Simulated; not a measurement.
# Which axis? Three views of RbFeMo₂O₈

RbFeMo₂O₈ in the trigonal space group P3̄m1, with a = 5.666 Å and c = 7.229 Å. The picture shows the structure after relaxing cell and atoms with PBEsol with D3(BJ) dispersion.

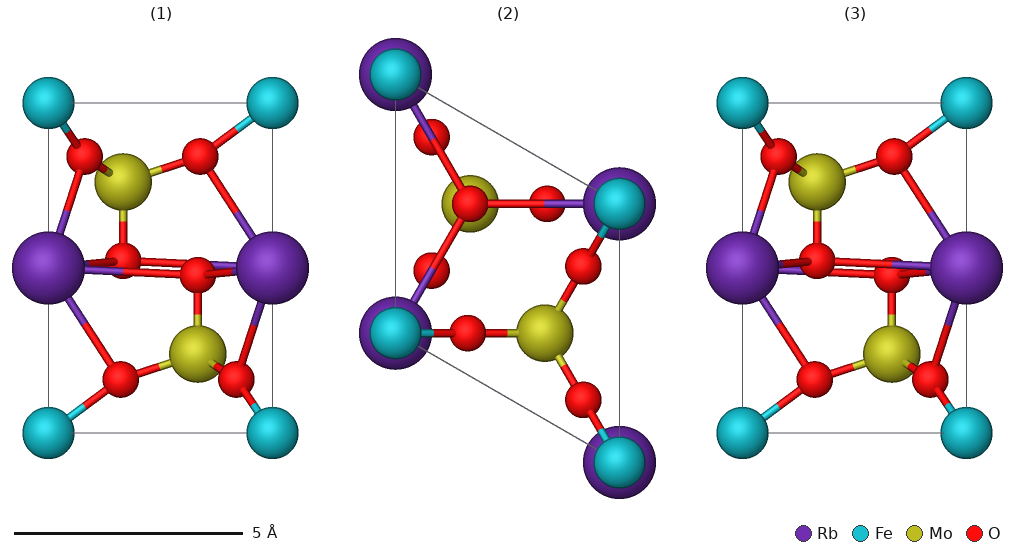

**Which panel looks down c?** Panel (2). Down c the outline of a hexagonal cell is a rhombus with angles of 60° and 120°, 5.67 Å on a side. The other two show rectangles of 4.91 by 7.23 Å, since a and b make an angle of 120° and so one of them is seen foreshortened.

Atoms that lie behind one another merge in such a view: the 22 balls drawn show at 14 places down a, 14 places down b and 12 places down c.

Whether RbFeMo₂O₈ takes this structure at room conditions isn't tested here.

Run time: 1.7 min on 8 threads of Intel Xeon at 2.70GHz, shared host (cell relaxation, PBEsol+D3(BJ), spin-polarised, RbFeMo2O8, 12 atoms, k-mesh 6×6×4, cutoff 420 eV).
